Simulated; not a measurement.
# As on the P site in GaP: how the atoms around it move

As on the P site in GaP, a crystal with space group F4̄3m: charge state −1, in a supercell of 54 atoms whose total spin moment was set to 1 μB. The atoms were relaxed with r²SCAN.

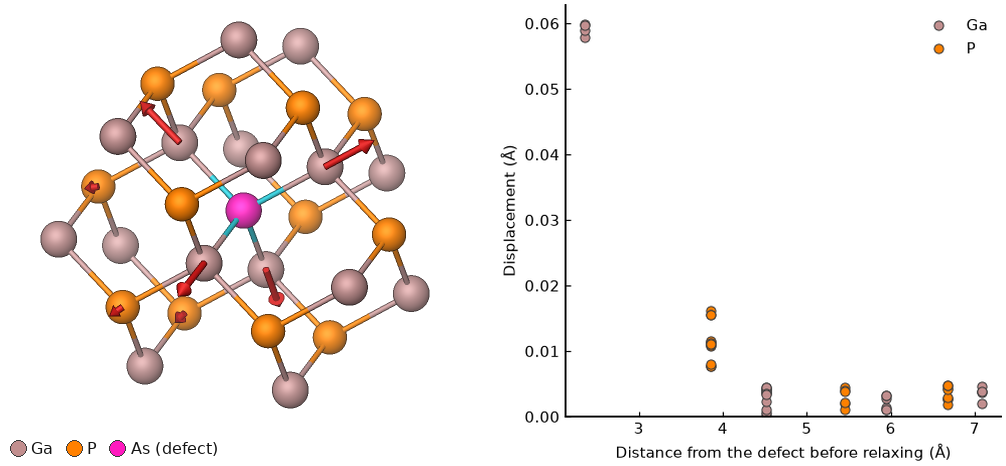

Left: the surroundings of the defect before relaxing, with arrows 25 times as long as the displacements. Right: how far each other atom moves.

The nearest neighbours of the As atom are four Ga. Their distance from it grows from 2.36 to 2.42 Å on average. The largest displacement of another atom is 0.06 Å; beyond 5.8 Å, half the shortest distance between a defect and its periodic image, no atom moves by more than 0.01 Å.

Cost of the run (relaxation of atoms, r2SCAN, spin-polarised, Ga27AsP26, 54 atoms, charge -1, k-mesh 2×2×2, cutoff 500 eV): 19 min of wall time on 4 threads of Arm Neoverse V2, shared host.
